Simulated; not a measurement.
# How fast states decay through ZnSeO4, part 2 of 3

Wanted: the complex bands of ZnSeO4 across its gap.

PBE DFT, plane waves, PAW files (the session's first sound run).

So far, gap on the k-mesh (eV): step 2 (band edges) 2.22.

**5. Decaying states in the gap, plane (010), k-mesh 4×6×6**

Level of this step: PBE DFT, plane waves, PAW files; complex bands by layer matching along the plane's normal.

The same for the (010) plane, at (0, 0) and (0.5, 0), to see how the decay depends on direction.

File input.yaml:

```yaml
crystal:
  lattice:
    - [6.51193346, 0.0, 0.0]
    - [0.0, 5.48796002, 0.0]
    - [0.0, 2.74398001, 4.07526565]
  atoms:
    - { symbol: Zn, position: [0.0, 0.0, 0.0] }
    - { symbol: Zn, position: [0.5, 0.0, 0.0] }
    - { symbol: Se, position: [0.25, 0.64875532, 0.70248936] }
    - { symbol: Se, position: [0.75, 0.35124468, 0.29751064] }
    - { symbol: O, position: [0.75, 0.22709247, 0.05357904] }
    - { symbol: O, position: [0.25, 0.28067151, 0.94642096] }
    - { symbol: O, position: [0.03728257, 0.75581125, 0.4883775] }
    - { symbol: O, position: [0.46271743, 0.75581125, 0.4883775] }
    - { symbol: O, position: [0.53728257, 0.24418875, 0.5116225] }
    - { symbol: O, position: [0.96271743, 0.24418875, 0.5116225] }
    - { symbol: O, position: [0.25, 0.77290753, 0.94642096] }
    - { symbol: O, position: [0.75, 0.71932849, 0.05357904] }
kpoints:
  mp_grid: { grid: [4, 6, 6] }
scf:
  occupations: { method: fixed }
hamiltonian:
  xc: pbe
output:
  eigenvalues: true
  transmission:
    leads: [[0, 0]]
    kpoints: [[0.0, 0.0], [0.5, 0.0]]
    e_range: [-1.0, 3.19]
    de: 0.07
```

The run is started by

```console
$ dft run input.yaml --threads 2 --pin off --max-ram 4096MiB --backend cpu --events-out ev --progress --plain --runs-dir out
```

Numbers of over 12 decimals in the logs are rounded to 6 here.

Log:

```text
[...]
Crystal: 12 atoms, lattice volume = 145.639 Å³
Basis set: ecut = 420 eV, 2853 PW (Γ)
Bands: 64, of which v1, the nominal top of the filled ones, is band 52 counted from 1 (51 counted from 0)
Symmetry: 8 space group operations
[...]
k-points: 39 of 144
[...]
SCF iter   1: F=—  HF=-22106.399215 eV  |F-HF|=—  |Δ(HF+E_count)|=         —  Δρ=1.99e-3  dr2=3.60e-3  ethr=1.77e-3  ⟨swp⟩=4.0  Hψ=9207  notcnv=0  defer=387
[...]
SCF iter   8: F=-22106.403415 eV  HF=-22106.403415 eV  |F-HF|=1.39e-8  |Δ(HF+E_count)|=   3.89e-8  Δρ=2.79e-6  dr2=1.52e-8  ethr=9.62e-11  ⟨swp⟩=2.8  Hψ=5703  notcnv=0
SCF 1 converged in 8 iterations: F = -22106.403415 eV  dr2 = 1.52e-8
[...]
transmission: 6 of 12 steps passed
transmission: 12 of 12 steps passed
SCF converged after 8 iterations
Free energy (F): -22106.403415 eV
[...]
Internal energy: -22106.403415 eV  (E = F + TS)
E sigma→0 (E₀):  -22106.403415 eV
Fermi energy:    5.685288 eV
[...]
--- Band table (eV; the first three rows and the last of 39) ---
  k-point 0: bands = [... 48 lower, 5.1788, 5.2623, 5.2852, 5.2989, 7.8717, 9.7565, 11.6501, 12.6995, ... 8 higher]
  k-point 1: bands = [... 48 lower, 5.0515, 5.1938, 5.2572, 5.4201, 8.4047, 9.9150, 11.7642, 12.2529, ... 8 higher]
  k-point 2: bands = [... 48 lower, 5.0303, 5.1696, 5.3266, 5.6059, 9.2523, 10.2665, 10.9918, 11.9290, ... 8 higher]
  k-point 38: bands = [... 48 lower, 4.8576, 4.8576, 5.2276, 5.2276, 10.3110, 10.3110, 12.2219, 12.2219, ... 8 higher]
--- Transmission ---
  basis      : 319 plane waves across, 6 finite elements along
  points     : 2, as listed
[...]
crystal 0  : Se2O8Zn2, at the sites [0, 0], period 4.0753 Å: whole cells are its period
[...]
channels       : 0.000000e0 a spin
[...]
slowest decay  : 0.2796 /Å at (0.0000, 0.0000)
```

Wall time 3.7 min (2 threads of Arm Neoverse N1, shared host); peak memory 1.3 GiB; 6.5 min of CPU time.

This step gave:

```yaml
free_energy: -22106.4034 eV
fermi_energy: 5.685 eV
gap_on_the_k_mesh: 2.186 eV
level_to_which_the_leads_are_filled: 1.093 eV from the Fermi level
decay_constant_at_the_filling_level_zone_centre: 0.2796 Å⁻¹
decay_constant_at_the_filling_level_slowest_listed_point: 0.2796 Å⁻¹
```

K parallel (0, 0); values up to 1.5 1/Å, a degenerate pair printed once or twice; energies at which all values exceed this have no row. Im kz of the slowest decaying states against energy, zero at the highest filled level on the SCF mesh:

```
energy (eV)  decay 1 (Å⁻¹)  decay 2 (Å⁻¹)  decay 3 (Å⁻¹)  decay 4 (Å⁻¹)
    -1.0000         0.0638          0.211          0.246          0.415
    -0.7200          0.167          0.252          0.405          0.485
    -0.5100          0.261          0.451          0.525          0.702
    -0.2300          0.287          0.306          0.438          0.484
    -0.0200         0.0582          0.323          0.337          0.380
     0.2600          0.229          0.315          0.390          0.419
     0.4700          0.292          0.311          0.417          0.485
     0.7500          0.301          0.356          0.446          0.509
     1.0300          0.285          0.407          0.469          0.501
     1.2400          0.267          0.446          0.482          0.488
     1.5200          0.235          0.479          0.496          0.586
     1.7300          0.201          0.486          0.502          0.597
     2.0100          0.131          0.492          0.507          0.610
     2.2200          0.494          0.507          0.617          0.755
     2.5000          0.495          0.502          0.625          0.747
     2.7800          0.452          0.488          0.533          0.630
     2.9900          0.430          0.472          0.547          0.632
```

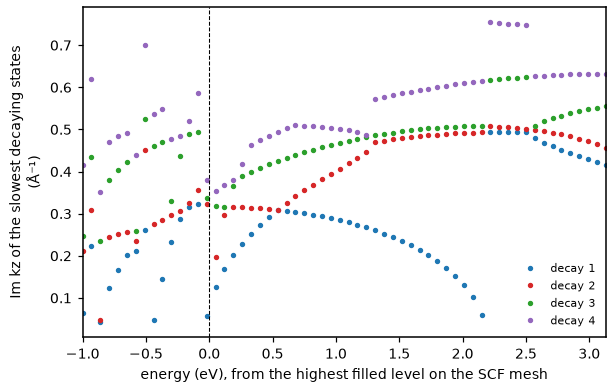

Im kz of the slowest decaying states against energy.

K parallel (0, 0). Table of Re kz of states that move upwards by energy, zero at the highest filled level on the SCF mesh:

```
energy (eV)  channel 1 (Å⁻¹)  channel 2 (Å⁻¹)  channel 3 (Å⁻¹)  channel 4 (Å⁻¹)
     -1.000           -0.156            0.215            0.568                -
     -0.510           -0.490           -0.286          -0.0231            0.451
     -0.020            0.648                -                -                -
      0.470                -                -                -                -
      1.030                -                -                -                -
      1.520                -                -                -                -
      2.010                -                -                -                -
      2.500            0.190                -                -                -
      2.990            0.333                -                -                -
```

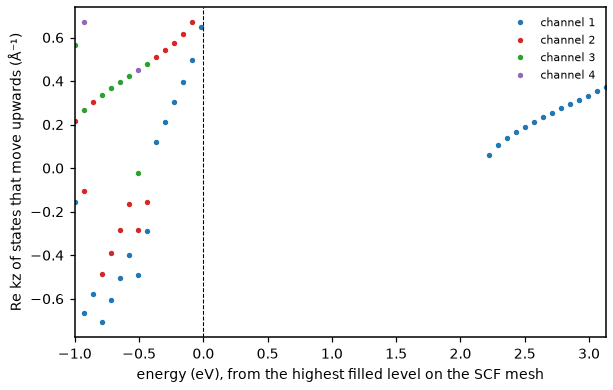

Re kz of states that move upwards, plotted against energy.

K parallel (0.5, 0); values up to 1.5 1/Å, a degenerate pair printed once or twice; energies at which all values exceed this have no row. Table of Im kz of the slowest decaying states by energy, zero at the highest filled level on the SCF mesh:

```
energy (eV)  decay 1 (Å⁻¹)  decay 2 (Å⁻¹)  decay 3 (Å⁻¹)  decay 4 (Å⁻¹)
     -1.000          0.116          0.290          0.349          0.708
     -0.510          0.250          0.288          0.466          0.752
     -0.020          0.483          0.521          0.537          0.537
      0.470          0.580          0.612          0.692          0.798
      1.030          0.595          0.635          0.790          0.810
      1.520          0.575          0.617          0.827          0.841
      2.010          0.525          0.608          0.837          0.872
      2.500          0.442          0.596          0.841          0.889
      2.990          0.308          0.578          0.834          0.893
```

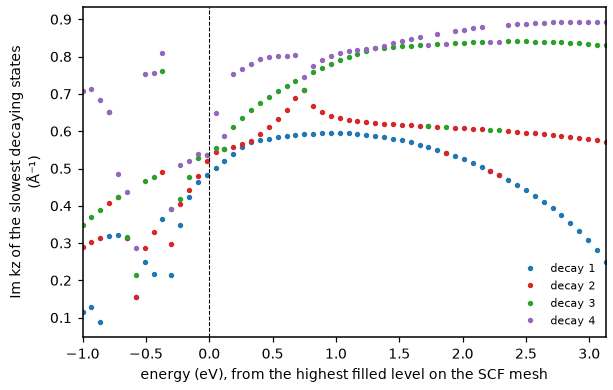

Im kz of the slowest decaying states, plotted against energy.

At the listed wavevectors the last open channel is at -0.02 eV and the next at +2.22 eV on the grid. At +1.10 eV, the grid energy nearest the filling level (the middle of the gap on the SCF mesh), the slowest state at the listed wavevectors decays with κ = 0.280 Å⁻¹, its amplitude falling by e over 3.6 Å; the first such run, plane (001), gave 0.306 Å⁻¹.

**6. Decay over the two-dimensional zone, plane (010), k-mesh 4×6×6**

The listed points could miss the slowest state, so one energy near mid-gap is solved on a mesh of 10×14.

input.yaml, as its differences from that of step 5:

```diff
@@ -26,6 +26,2 @@
   eigenvalues: true
-  transmission:
-    leads: [[0, 0]]
-    kpoints: [[0.0, 0.0], [0.5, 0.0]]
-    e_range: [-1.0, 3.19]
-    de: 0.07
+  transmission: { leads: [[0, 0]], kmesh: [10, 14], e_range: [1.09, 1.1], de: 0.05 }
```

Log:

```text
[...]
Crystal: 12 atoms, lattice volume = 145.639 Å³
Basis set: ecut = 420 eV, 2853 PW (Γ)
Bands: 64, of which v1, the nominal top of the filled ones, is band 52 counted from 1 (51 counted from 0)
Symmetry: 8 space group operations
[...]
k-points: 39 of 144
[...]
SCF iter   1: F=—  HF=-22106.399215 eV  |F-HF|=—  |Δ(HF+E_count)|=         —  Δρ=1.99e-3  dr2=3.60e-3  ethr=1.77e-3  ⟨swp⟩=4.0  Hψ=9207  notcnv=0  defer=387
[...]
SCF iter   8: F=-22106.403415 eV  HF=-22106.403415 eV  |F-HF|=1.39e-8  |Δ(HF+E_count)|=   3.89e-8  Δρ=2.79e-6  dr2=1.52e-8  ethr=9.62e-11  ⟨swp⟩=2.8  Hψ=5703  notcnv=0
SCF 1 converged in 8 iterations: F = -22106.403415 eV  dr2 = 1.52e-8
[...]
transmission: 48 of 288 steps passed
transmission: 72 of 288 steps passed
[...]
transmission: 288 of 288 steps passed
SCF converged after 8 iterations
Free energy (F): -22106.403415 eV
[...]
Internal energy: -22106.403415 eV  (E = F + TS)
E sigma→0 (E₀):  -22106.403415 eV
Fermi energy:    5.685288 eV
[...]
--- Band table (eV; the first three rows and the last of 39) ---
  k-point 0: bands = [... 48 lower, 5.1788, 5.2623, 5.2852, 5.2989, 7.8717, 9.7565, 11.6501, 12.6995, ... 8 higher]
  k-point 1: bands = [... 48 lower, 5.0515, 5.1938, 5.2572, 5.4201, 8.4047, 9.9150, 11.7642, 12.2529, ... 8 higher]
  k-point 2: bands = [... 48 lower, 5.0303, 5.1696, 5.3266, 5.6059, 9.2523, 10.2665, 10.9918, 11.9290, ... 8 higher]
  k-point 38: bands = [... 48 lower, 4.8576, 4.8576, 5.2276, 5.2276, 10.3110, 10.3110, 12.2219, 12.2219, ... 8 higher]
--- Transmission ---
  basis      : 319 plane waves across, 6 finite elements along
  points     : 48, standing for a mesh of 10 x 14
[...]
crystal 0  : Se2O8Zn2, at the sites [0, 0], period 4.0753 Å: whole cells are its period
[...]
channels       : 0.000000e0 a spin
[...]
slowest decay  : 0.2804 /Å at (0.0000, 0.0000)
```

The job ended after 6.5 min (2 threads; peak memory 1.2 GiB).

Numbers from this step:

| Property | Result |
| --- | --- |
| least decay constant on the mesh | 0.2804 Å⁻¹ |

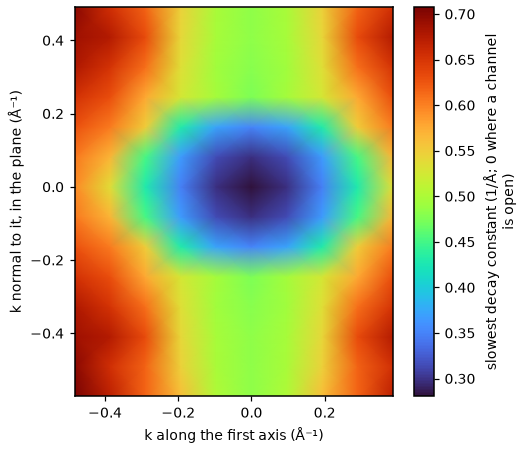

Slowest decay constant (1/Å; 0 where a channel is open) over k1 and k2. At 1.0900 eV from the Fermi level.

The least value on the mesh is 0.280 Å⁻¹ at +1.09 eV. At that energy the listed points give about 0.280 Å⁻¹ by interpolation, so the mesh holds no clearly slower state.

**7. A repeat with changed settings: hamiltonian.xc = "revpbe"**

This step: PBE DFT, plane waves, PAW files; complex bands by layer matching along the plane's normal; changed: hamiltonian.xc = "revpbe".

This run repeats an earlier one, its twin (the complex run, plane (001)), with one setting changed (hamiltonian.xc; files written aside). It is meant to test how much rests on the functional. Where the input is shown as a difference, that is against the step before, not the twin.

File input.yaml:

```yaml
crystal:
  lattice:
    - [4.9129641168, 0.0, 0.0]
    - [-1.8478384142, 4.5522202943, 0.0]
    - [0.0, 0.0, 6.51193346]
  atoms:
    - { symbol: Zn, position: [0.0, 0.0, 0.0] }
    - { symbol: Zn, position: [0.0, 0.0, 0.5] }
    - { symbol: Se, position: [0.64875532, 0.35124468, 0.25] }
    - { symbol: Se, position: [0.35124468, 0.64875532, 0.75] }
    - { symbol: O, position: [0.22709247, 0.28067151, 0.75] }
    - { symbol: O, position: [0.28067151, 0.22709247, 0.25] }
    - { symbol: O, position: [0.75581125, 0.24418875, 0.03728257] }
    - { symbol: O, position: [0.75581125, 0.24418875, 0.46271743] }
    - { symbol: O, position: [0.24418875, 0.75581125, 0.53728257] }
    - { symbol: O, position: [0.24418875, 0.75581125, 0.96271743] }
    - { symbol: O, position: [0.77290753, 0.71932849, 0.25] }
    - { symbol: O, position: [0.71932849, 0.77290753, 0.75] }
kpoints:
  mp_grid: { grid: [5, 5, 4] }
scf:
  occupations: { method: fixed }
hamiltonian:
  xc: revpbe
output:
  eigenvalues: true
  transmission:
    leads: [[0, 0]]
    kpoints: [[0.0, 0.0], [-0.5, -0.5], [0.5, 0.0]]
    e_range: [-1.0, 3.19]
    de: 0.08
```

Log:

```text
[...]
Crystal: 12 atoms, lattice volume = 145.639 Å³
Basis set: ecut = 420 eV, 2853 PW (Γ)
Bands: 64, of which v1, the nominal top of the filled ones, is band 52 counted from 1 (51 counted from 0)
Symmetry: 8 space group operations
[...]
k-points: 27 of 100
[...]
SCF iter   1: F=—  HF=-22132.861637 eV  |F-HF|=—  |Δ(HF+E_count)|=         —  Δρ=4.39e-3  dr2=1.99e-2  ethr=1.77e-3  ⟨swp⟩=4.0  Hψ=6360  notcnv=0  defer=268
[...]
SCF iter   9: F=-22132.864345 eV  HF=-22132.864345 eV  |F-HF|=2.75e-8  |Δ(HF+E_count)|=   1.92e-7  Δρ=3.00e-6  dr2=1.64e-8  ethr=9.62e-11  ⟨swp⟩=9.8  Hψ=6665  notcnv=0
SCF 1 converged in 9 iterations: F = -22132.864345 eV  dr2 = 1.64e-8
[...]
transmission: 9 of 27 steps passed
transmission: 18 of 27 steps passed
transmission: 27 of 27 steps passed
SCF converged after 9 iterations
Free energy (F): -22132.864345 eV
[...]
Internal energy: -22132.864345 eV  (E = F + TS)
E sigma→0 (E₀):  -22132.864345 eV
Fermi energy:    5.769306 eV
[...]
--- Band table (eV; the first three rows and the last of 27) ---
  k-point 0: bands = [... 48 lower, 5.2983, 5.3750, 5.3991, 5.4135, 8.0779, 9.9391, 11.8666, 12.8751, ... 8 higher]
  k-point 1: bands = [... 48 lower, 5.1687, 5.3156, 5.4180, 5.4380, 8.4822, 9.7836, 12.0666, 12.6565, ... 8 higher]
  k-point 2: bands = [... 48 lower, 5.1855, 5.1855, 5.4405, 5.4405, 9.2425, 9.2425, 12.3899, 12.3899, ... 8 higher]
  k-point 26: bands = [... 48 lower, 5.1789, 5.1789, 5.4573, 5.4573, 10.1212, 10.1212, 11.7185, 11.7185, ... 8 higher]
--- Transmission ---
  basis      : 197 plane waves across, 9 finite elements along
  points     : 3, as listed
[...]
crystal 0  : O8Se2Zn2, at the sites [0, 0], period 6.5119 Å: whole cells are its period
[...]
channels       : 0.000000e0 a spin
[...]
slowest decay  : 0.3122 /Å at (0.0000, 0.0000)
```

Wall time 1.8 min (2 threads); peak memory 0.77 GiB; 3.3 min of CPU time.

This step gave:

```yaml
free_energy: -22132.8643 eV
fermi_energy: 5.769 eV
gap_on_the_k_mesh: 2.309 eV
level_to_which_the_leads_are_filled: 1.154 eV from the Fermi level
decay_constant_at_the_filling_level_zone_centre: 0.3122 Å⁻¹
decay_constant_at_the_filling_level_slowest_listed_point: 0.3122 Å⁻¹
```

K parallel (0, 0); values up to 1.5 1/Å, a degenerate pair printed once or twice; energies at which all values exceed this have no row. Table of Im kz of the slowest decaying states by energy, zero at the highest filled level on the SCF mesh:

```
energy (eV)  decay 1 (Å⁻¹)  decay 2 (Å⁻¹)  decay 3 (Å⁻¹)  decay 4 (Å⁻¹)
     -1.000          0.186          0.199          0.248          0.423
     -0.520          0.300          0.400          0.443          0.566
     -0.040          0.328          0.404          0.513          0.532
      0.520          0.351          0.421          0.555          0.600
      1.000          0.324          0.473          0.575          0.639
      1.480          0.280          0.508          0.585          0.630
      1.960          0.196          0.533          0.587          0.623
      2.520          0.551          0.580          0.610          0.976
      3.000          0.558          0.564          0.592           1.04
```

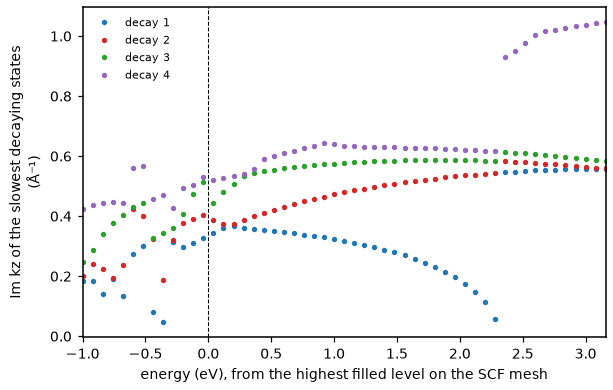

Im kz of the slowest decaying states against energy.

K parallel (-0.5, -0.5); values up to 1.5 1/Å, a degenerate pair printed once or twice; energies at which all values exceed this have no row. Im kz of the slowest decaying states against energy, zero at the highest filled level on the SCF mesh:

```
energy (eV)  decay 1 (Å⁻¹)  decay 2 (Å⁻¹)  decay 3 (Å⁻¹)  decay 4 (Å⁻¹)
     -1.000          0.290          0.380          0.806           1.05
     -0.520          0.373          0.500          0.583          0.802
     -0.040          0.629          0.670          0.711          0.790
      0.520          0.402          0.459           0.73          0.751
      1.000          0.521          0.582          0.731          0.743
      1.480          0.585          0.646          0.713          0.716
      1.960          0.609          0.682          0.686          0.699
      2.520          0.597          0.648          0.681          0.706
      3.000          0.543          0.662          0.682          0.718
```

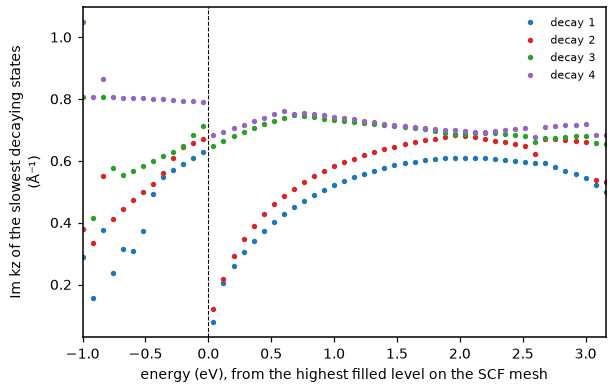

Im kz of the slowest decaying states, plotted against energy.

(Part 2 of 3 ends here.)

[Logs are printed without paths, hosts, clocks, repeated set-up lines and the standing remarks that a program may print on its own settings, such as how far it seeks lower states.]

[Hosts, paths, dates, database ids (printed as entryN), source tags and the programs' standing remarks are cut or masked in the printed files.]
